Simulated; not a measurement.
# Charge state 0 of Ir_W in Na2WO4 (Fd-3m), part 2 of 2

Wanted: the geometry of Ir_W at charge 0 in Na2WO4 (Fd-3m), and the states that it brings. We take a cell of 56 host atoms with 1 W taken out and 1 Ir put in.

Plane-wave PAW DFT, PBEsol; relaxation and single points of a defect supercell.

So far: Starting point; Relaxation, PBEsol.

## 2. Relaxation, PBEsol (continued)

Level of this step: plane-wave PAW DFT, PBEsol; relaxation of all atoms of a defect supercell.

The steps of the relaxation:

```
step  energy less that of the first step (eV)  largest force component (eV/Å)
   1                                   0.0000                          3.8047
   2                                  -1.0462                          0.4146
   3                                  -1.0834                          0.5712
   4                                  -1.1568                          0.1997
   5                                  -1.1659                          0.8906
   6                                  -1.1549                          0.1786
   7                                  -1.1957                          0.0360
   8                                  -1.1959                          0.0320
   9                                  -1.1971                          0.0092
```

Relaxation step 6 was tried and not accepted.

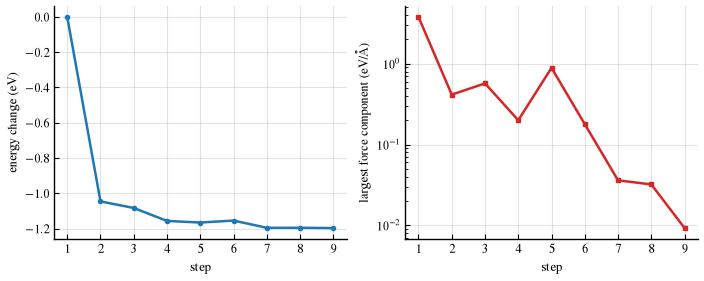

Energy and largest force along the relaxation.

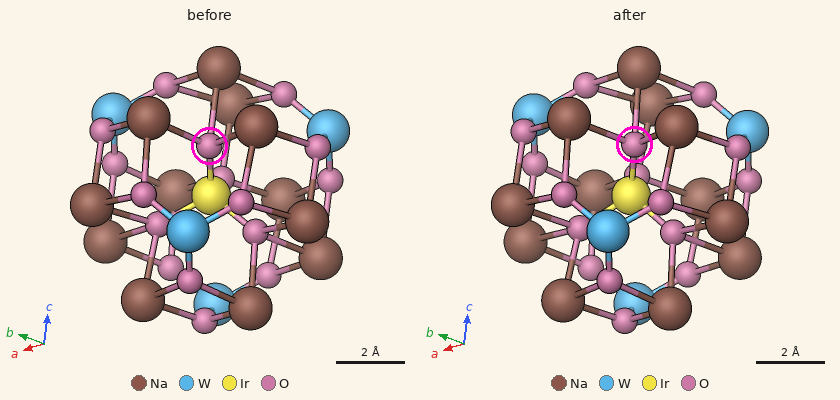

Before and after: the atoms that start within 5 Å of the centre. O42, which moves most, is ringed if it is among them.

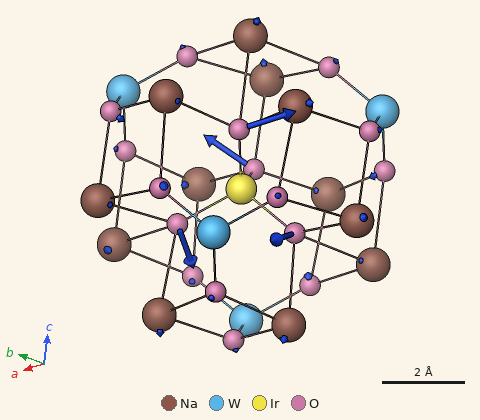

Displacements in the relaxation from the typed sites near the centre, exaggerated, the mean shift taken out; the longest in the cell stands for 0.16 Å.

The atoms that moved most (Å, from the sites as typed, ahead of the random displacement, the mean shift of all atoms taken out):

```
atom      dx      dy      dz  length
 O42  -0.074  -0.123   0.075   0.162
 O52   0.075  -0.124  -0.072   0.162
 O47   0.074   0.123   0.073   0.161
 O53  -0.073   0.122  -0.074   0.161
 O32  -0.014  -0.019  -0.014   0.028
 O38   0.014  -0.019   0.014   0.028
 O35  -0.014   0.018   0.013   0.027
 O25   0.014   0.018  -0.014   0.027
```

The largest force component ends at 0.0092 eV/Å, within the tolerance of 0.02 eV/Å. The energy fell by 1.20 eV, counted from the randomly displaced start.

Neighbours of Ir24 at the end:

```
atom  distance (Å)
 O53         1.808
 O42         1.808
 O52         1.809
 O47         1.809
 O38         3.722
 O25         3.723
 O32         3.723
 O35         3.724
 O34         3.761
 O29         3.761
 O26         3.762
 O37         3.762
Na10         3.763
 O31         3.763
 O36         3.763
Na15         3.763
```

## 3. Single point on the relaxed structure

The relaxed structure is kept and the sampling changed to a 2×2×2 shifted mesh. This run also reports how far each state near the gap is spread, and the spin density at the nuclei.

The sampling is now a 2×2×2 shifted mesh.

q0_M1.point/input.yaml

```yaml
crystal:
  checkpoint: "../q0_M1.relax_smeared.run"
  host: checkpoint
basis:
  ecutwfc: 420
  xc_grid: 2
hamiltonian:
  xc: pbesol
kpoints:
  mp_grid: { grid: [2, 2, 2], shift: [0.5, 0.5, 0.5] }
magnetization:
  spin_polarized: true
  initial_magnetization: 1
  spin_locking: { lock_magnetization: hard }
scf:
  occupations: { method: fermi_dirac, width: 0.01 }
  max_iter: 60
output:
  forces: true
  eigenvalues: true
  charged_corrections:
    epsilon: 2.87
    static_epsilon: 6.09
    defect_position: [0.5, 0.5, 0.5]
  eigenstates: { localisation: true }
  populations: true
  efg: {}
  band_densities: [{ bands: [v1, v1] }, { bands: [c1, c1] }]
  write_density: true
  write_potential: true
  volumetric_format: npy
checkpoint:
  read: "../q0_M1.relax_smeared.run"
  write: "../q0_M1.point.run"
  compress: false
  write_wavefunctions: false
  write_every: 100000
```

On the command line:

```bash
$ dft run input.yaml --threads 4 --pin off --max-ram 7536MiB --backend cpu --events-out ev --progress --plain --runs-dir out
```

Numbers of over 12 decimals in the logs are rounded to 6 here.

The log of the run:

```text
[...]
crystal.checkpoint: the structure is that of <dir>, a `relax` run, at its step 9: its result, under pbesol at a charge of 0 e; 56 atoms read, 0 with a starting moment; crystal.structure_sha256 for this input is
W, Ir: output.efg is read without spin–orbit coupling, which moves field gradients at and beside such atoms by some per cent and up to a factor of two; PAW files take it under magnetization.noncollinear and magnetization.spin_orbit
[...]
Crystal: 56 atoms, lattice volume = 755.835 Å³
Basis set: ecut = 420 eV, 14771 PW (Γ), exchange–correlation on 128×128×128 points (8 copies of the dense FFT grid, shifted against one another)
Bands: 282, of which v1, the nominal top of the filled ones, is band 226 counted from 1 (225 counted from 0)
Symmetry: 1 space group operations
[...]
k-points: 4 of 8 (time reversal used)
[...]
Stability of the state it starts from, as read at its close in the collinear treatment: not read negative (Ritz values of 1 − χ₀K, real part plus size of imaginary part, from 0.97 to 1.1, by its mixing steps under no symmetry); [...]
Starting moments: Σ|m| = 1 μB on 56 of 56 sites; this step starts from the density that it was given
[...]
iter 1 solved again at ethr=4.40e-7 eV; its pass at ethr=3.10e-3 eV (dr2=1.98e-3 eV) is discarded
[...]
SCF iter   5: F=-125187.159570 eV  HF=-125187.159570 eV  |F-HF|=1.70e-8  |Δ(HF+E_count)|=   2.07e-8  Δρ=1.52e-6 (↑1.50e-6 ↓1.52e-6)  dr2=6.21e-8  dr2_m=8.65e-10  M=1.000 μB ∫|m|=1.083 μB  ethr=2.22e-11  ⟨swp⟩=6.0  Hψ=11925  notcnv=0
SCF 1 converged in 5 iterations: F = -125187.159570 eV  dr2 = 6.21e-8
[...]
SCF converged after 5 iterations
Magnetization: 1.0000 μB (226.0000 up, 225.0000 down)
Absolute magnetization: 1.0842 μB (∫|ρ↑−ρ↓|, with the PAW one-centre terms)
[...]
Per-site moments (μB) at R_I (Å): [(0.000933101, 0.967722), (3.4191260264078372e-6, 0.982470), (0.000946509, 0.967479), [... 53 left out ...]
Free energy (F): -125187.159570 eV
[...]
Internal energy: -125187.159570 eV  (E = F + TS)
E sigma→0 (E₀):  -125187.159570 eV
Entropy (-TS):   -0.000000 eV (-0.000 meV/atom)
Fermi energy:    7.006396 (↑ 7.268348, ↓ 7.006396) eV
[...]
--- Forces (eV/Å), atoms counted from 1 ---
  atom   1  Na     0.00061841     0.00082701     0.00038433
  atom   2  Na     0.00021369     0.00031649    -0.00047416
  [... 21 atoms left out ...]
  atom  24  Ir     0.01523714     0.00260726     0.00031114
  atom  25  O      0.00310830     0.00236609    -0.00134488
  atom  26  O     -0.00025928     0.00124532     0.00264968
  [... 5 atoms left out ...]
  atom  32  O      0.00198029     0.00058381     0.00129957
  [... 2 atoms left out ...]
  atom  35  O      0.00065890     0.00248837     0.00149243
  [... 2 atoms left out ...]
  atom  38  O      0.00266939     0.00095401     0.00265877
  [... 3 atoms left out ...]
  atom  42  O     -0.00204280     0.00237599    -0.00107459
  [... 4 atoms left out ...]
  atom  47  O     -0.00429691     0.00069087    -0.00052572
  [... 4 atoms left out ...]
  atom  52  O     -0.00641998    -0.00173440    -0.00024770
  atom  53  O     -0.00398966    -0.00287450    -0.00267498
  [... 3 atoms left out ...]
  max |Σ_I F_I| component: 6.19e-5 eV/Å
--- PAW observables at the nuclei: V_zz in 10²¹ V/m², potentials from the cell's mean, atoms counted from 1 ---
  [... 46 lines on atoms farther from the defect left out ...]
  atom  24  Ir V_zz =   -16.515773   η = 0.0018   by run symmetry: allowed
            electrostatic potential = -15772.337651 V   contact ρ = 11152235.475028 e/Å³   contact ρ_s (e/Å³): all electrons -4.496651, valence -2.832552
  atom  25  O  V_zz =    +1.844734   η = 0.1464   by run symmetry: allowed
[...]
atom  26  O  V_zz =    +1.918775   η = 0.1548   by run symmetry: allowed
[...]
atom  32  O  V_zz =    +1.849156   η = 0.1434   by run symmetry: allowed
[...]
atom  35  O  V_zz =    +1.847785   η = 0.1453   by run symmetry: allowed
[...]
atom  38  O  V_zz =    +1.845270   η = 0.1459   by run symmetry: allowed
[...]
atom  42  O  V_zz =   +12.223098   η = 0.3952   by run symmetry: allowed
[...]
atom  47  O  V_zz =   +12.286334   η = 0.3913   by run symmetry: allowed
[...]
atom  52  O  V_zz =   +12.273651   η = 0.3917   by run symmetry: allowed
[...]
atom  53  O  V_zz =   +12.213470   η = 0.3968   by run symmetry: allowed
[...]
--- Band table (eV; the first three rows and the last of 8) ---
[...]
[... further k-points left out ...]
--- Löwdin populations: 56 sites ---
  site symbol       q [e]    m [muB]
     0     Na      8.2636     0.0013
     1     Na      8.2634    -0.0000
  [... 21 atoms left out ...]
    23     Ir     15.1898     0.4173
    24      O      6.7430    -0.0003
    25      O      6.7360     0.0007
  [... 5 atoms left out ...]
    31      O      6.7432    -0.0003
  [... 2 atoms left out ...]
    34      O      6.7431    -0.0003
  [... 2 atoms left out ...]
    37      O      6.7429    -0.0003
  [... 3 atoms left out ...]
    41      O      6.7446     0.1390
  [... 4 atoms left out ...]
    46      O      6.7449     0.1407
  [... 4 atoms left out ...]
    51      O      6.7448     0.1404
    52      O      6.7444     0.1387
  [... 3 atoms left out ...]
  spilling = 0.004667 (of n_electrons = 451.000000)
--- Band densities, each state counted as filled ---
  window                                       electrons  max residual (eV)  cut levels
  bands: [v1, v1]                    1.000000 + 1.000000             2.1e-5           0
  bands: [c1, c1]                    1.000000 + 1.000000             3.2e-5           0
```

Run time: 2 min. Hardware: 4 threads of Arm Neoverse V1, shared host; peak memory 4.3 GiB; 7.4 min of CPU time.

Under PBEsol at a 2×2×2 shifted mesh the largest force component on this structure is 0.02 eV/Å.

States next to the filling edge at the first k-point, on the run's own zero (eigenstates.tsv). The participation number counts the atoms that a state is spread over, of 56; bands count from 0.

| spin | band | energy (eV) | occupation | participation | largest share on | share |
| --- | --- | --- | --- | --- | --- | --- |
| down | 219 | 4.253 | 1.00 | 23.2 | O30 | 0.10 |
| down | 220 | 4.290 | 1.00 | 29.6 | O36 | 0.06 |
| down | 221 | 4.331 | 1.00 | 26.8 | O42 | 0.07 |
| down | 222 | 4.332 | 1.00 | 22.9 | O53 | 0.10 |
| down | 223 | 4.362 | 1.00 | 17.9 | O47 | 0.14 |
| down | 224 | 6.854 | 1.00 | 4.1 | Ir24 | 0.41 |
| down | 225 | 7.159 | 0.00 | 4.2 | Ir24 | 0.41 |
| down | 226 | 8.028 | 0.00 | 3.9 | Ir24 | 0.44 |
| down | 227 | 8.030 | 0.00 | 3.9 | Ir24 | 0.44 |
| down | 228 | 8.862 | 0.00 | 4.4 | Ir24 | 0.42 |
| down | 229 | 9.652 | 0.00 | 14.7 | W21 | 0.14 |
| up | 220 | 4.248 | 1.00 | 25.1 | O36 | 0.07 |
| up | 221 | 4.298 | 1.00 | 26.3 | O40 | 0.07 |
| up | 222 | 4.311 | 1.00 | 27.7 | O40 | 0.06 |
| up | 223 | 4.328 | 1.00 | 23.9 | O48 | 0.06 |
| up | 224 | 6.557 | 1.00 | 4.4 | Ir24 | 0.39 |
| up | 225 | 6.708 | 1.00 | 4.2 | Ir24 | 0.41 |
| up | 226 | 7.835 | 0.00 | 3.9 | Ir24 | 0.44 |
| up | 227 | 7.837 | 0.00 | 3.9 | Ir24 | 0.44 |
| up | 228 | 8.730 | 0.00 | 4.3 | Ir24 | 0.42 |
| up | 229 | 9.651 | 0.00 | 15.1 | W21 | 0.14 |
| up | 230 | 9.656 | 0.00 | 13.2 | W22 | 0.22 |

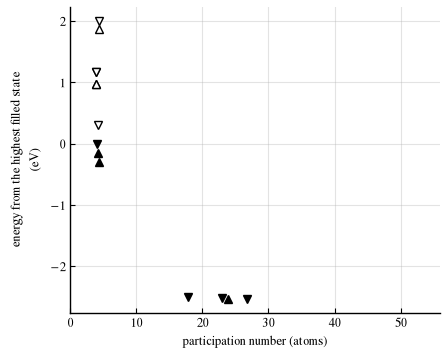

States next to the filling edge at the first k-point: energy against spread. Filled marks are occupied, open marks empty; triangles up and down are the spins.

Under PBEsol at the first k-point of a 2×2×2 shifted mesh, the highest filled state is spin down, spread over 4 of 56 atoms, and the lowest empty one, 0.31 eV above it, is spin down, spread over 4 of 56 atoms.

Löwdin populations of the atoms near the centre, and their excess over far atoms of the same element, which can also hold differences between inequivalent host sites (the log counts sites from 0):

```
atom  distance from the centre (Å)  electrons  excess
Ir24                          0.01     15.190       -
 O52                          1.80      6.745   0.008
 O53                          1.81      6.744   0.007
 O42                          1.81      6.745   0.008
 O47                          1.81      6.745   0.008
 O38                          3.72      6.743   0.006
 O32                          3.72      6.743   0.006
 O35                          3.72      6.743   0.006
```

The largest moments in the atoms' spheres: Ir24 0.31, O47 0.11, O52 0.11, O42 0.10, O53 0.10, Na11 0.00 μB.

Contact couplings A = (2/3) μ0 ge μB gN μN ρs / (2S h), for each element's most abundant magnetic isotope:

```csv
atom,isotope,distance from the centre (Å),contact spin density (e/Å³),A (MHz)
Ir24,193Ir,0.01,-4.50,-58.2
Na11,23Na,3.80,0.0259,4.5
Na8,23Na,3.80,0.0259,4.5
Na3,23Na,3.80,0.0257,4.5
Na6,23Na,3.80,0.0257,4.5
Na16,23Na,3.79,0.0256,4.5
Na9,23Na,3.80,0.0255,4.5
Na14,23Na,3.80,0.0254,4.5
Na1,23Na,3.80,0.0254,4.4
O47,17O,1.81,0.0374,-3.4
```

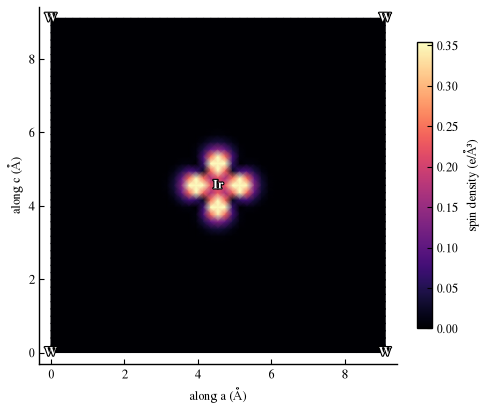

Spin density in the ac plane at fractional y = 0.500, through the centre, with atoms of W and Ir within 0.45 Å of it.

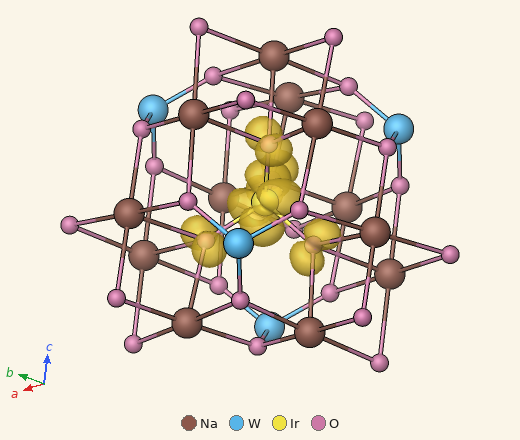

Surface of spin density = 0.042 e/Å³, which holds about 70 % of the integral of its size. Atoms within 5.5 Å of the centre are drawn.

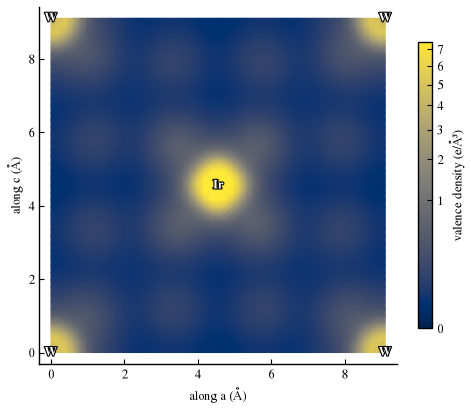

Valence density in the ac plane at fractional y = 0.500, through the centre, with atoms of W and Ir within 0.45 Å of it. It is the smooth field of the valence electrons, not physical close to the nuclei. The colour scale is stretched toward low values.

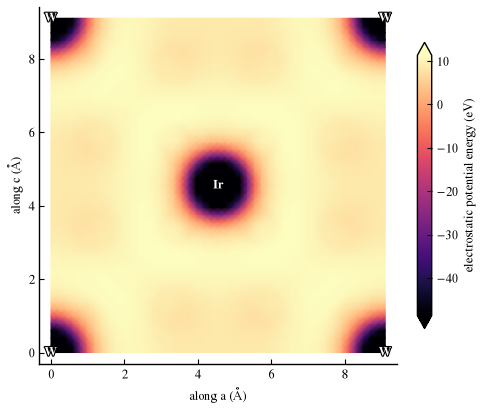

Electrostatic potential energy in the ac plane at fractional y = 0.500, through the centre, with atoms of W and Ir within 0.45 Å of it. With pseudopotentials it is smooth inside the atoms' cores, unlike the true potential.

From the caveats of place-levels on the PBEsol run of this state at a 2×2×2 shifted mesh, each cut to its opening words:

- charge 0 (1 μB): its displacements don't fall off away from the defect: farther atoms stand 0.017 Å off the host's places
- charge 0 (1 μB): flagged: stability check not made

## 4. Outcome

- charge: 0
- total moment: 1.00 μB, locked in the input
- energy gained in the first finished relaxation of this state as set up: 1.20 eV, from the randomly displaced start
- largest displacement from the ideal sites: 0.16 Å
- neighbours of Ir24: O 1.81, O 1.81, O 1.81, O 1.81, O 3.72, O 3.72, O 3.72, O 3.72, O 3.76, O 3.76, O 3.76, O 3.76, Na 3.76, O 3.76 Å
- move of Ir24 off its site: 0.00 Å
- highest filled state at the first k-point: spin down, spread over 4 of 56 atoms
- lowest empty state at the first k-point: 0.31 eV above it, spin down, spread over 4 of 56 atoms
- largest moment in an atom's sphere: 0.31 μB on Ir24
- largest contact hyperfine coupling: -58 MHz (193Ir, Ir24)

At charge 0 the cell relaxes by 1.20 eV from its start (a figure that depends in part on that start) in its first finished relaxation; after the last one (PBEsol) atoms stand up to 0.16 Å from the ideal sites; at the first k-point the highest filled state is spread over 4 of 56 atoms and the lowest empty one lies 0.31 eV above it. place-levels (PBEsol) holds charge 0 at 1 μB, and puts (0/−1) at 3.48 eV above the valence top, with a gap of 4.98 eV. The energy fell by 1.197 eV from the randomly displaced start; against the sites as typed, O42 ends farthest off, by 0.16 Å, once the mean shift is taken out. Fixed occupations did not converge here, and a width of 0.01 eV did. What this leaves open: PBEsol makes the gap too small and tends to spread out bound carriers; spin–orbit coupling, which can matter with heavy atoms, is left out.

[Logs are printed without paths, hosts, clocks, repeated set-up lines and the standing remarks that a program may print on its own settings, such as how far it seeks lower states.]

[Hosts, paths, dates, database ids (printed as entryN), source tags and the programs' standing remarks are cut or masked in the printed files.]

[A defect's name tells the site on which it was built; relaxed atoms can leave that site.]

[For some hosts the program warned that the k-mesh of the response run may be too coarse for force constants and the static dielectric constant; such warnings are not shown here.]
